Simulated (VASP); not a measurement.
# Magnetic order in a calculation of GdAgGe

GdAgGe (space group P6̄2m, No. 189). Collinear spins, PBEsol+U in VASP. Arrows show the moments; their direction in space is only a way to draw them. Other atoms are drawn small. Thin lines mark a cell that repeats in the calculation.

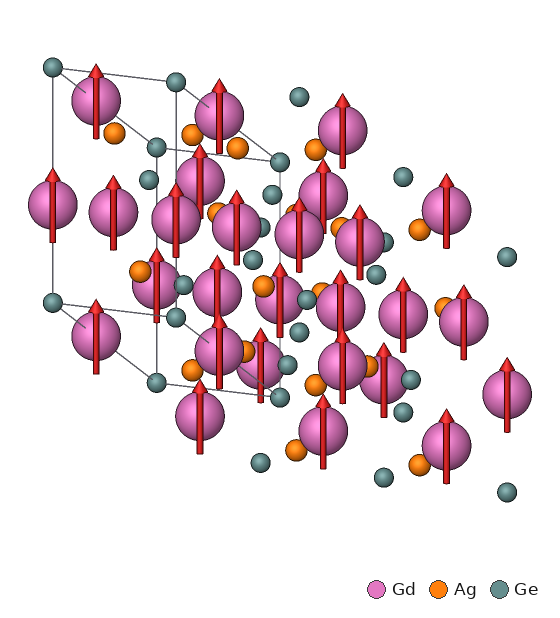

The Gd atoms carry 6.91 μB each, as VASP attributes them to the atoms. All Gd moments point the same way: the order is ferromagnetic. Whether this order is the lowest in energy takes runs of other orders to tell.

Cost of the run (VASP, SCF, PBEsol+U, spin-polarised, GdAgGe, 9 atoms, k-mesh 8×8×10, cutoff 420 eV): 6.6 min of wall time on 4 MPI ranks of AMD EPYC 9R45 (Zen 5), shared host.
